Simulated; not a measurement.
# Re: phonon dispersion

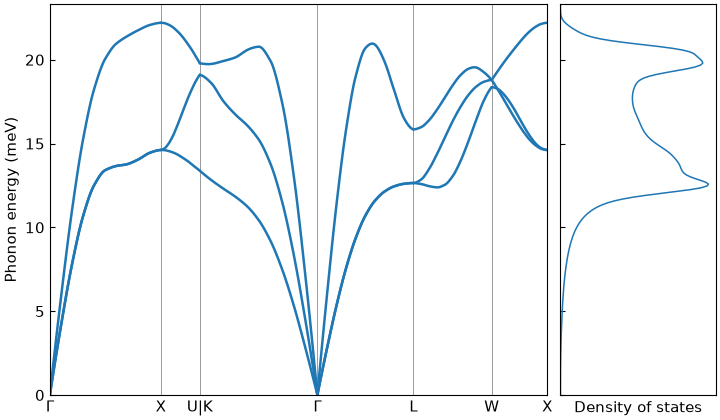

Re, cubic, space group Fm3̄m (No. 225), a = 3.880 Å. The plot shows phonons computed with PBEsol by linear response on a 4 × 4 × 4 mesh of wavevectors (a plane-wave cutoff of 420 eV and 20 × 20 × 20 k-points), at the computed lattice constants. The density of states beside it is slightly smoothed.

There is one atom in the primitive cell, so all three branches are acoustic. Half of the modes lie below 15.6 meV. The slopes of the acoustic branches next to Γ give speeds of sound towards X of 3.9 km/s for the two transverse waves and 5.4 km/s for the longitudinal one. Along Γ–X, for example, the two lowest branches coincide: they are the transverse acoustic pair, which reaches 14.6 meV at X. At 300 K the thermal energy kT corresponds to 25.9 meV; the harmonic heat capacity then reaches 97 % of the classical 3R per mole of atoms. The zero-point energy comes to 23.8 meV per atom.

Re normally takes another structure (P6₃/mmc).

The underlying crystal structure is not the ambient form of Re, or its cell was measured under non-ambient conditions.

Measured cost: 2.2 min on 4 threads of Arm Neoverse V1, shared host (DFPT phonons, PBEsol, Re, 1 atom, k-mesh 20×20×20, cutoff 420 eV, q-mesh 4×4×4).
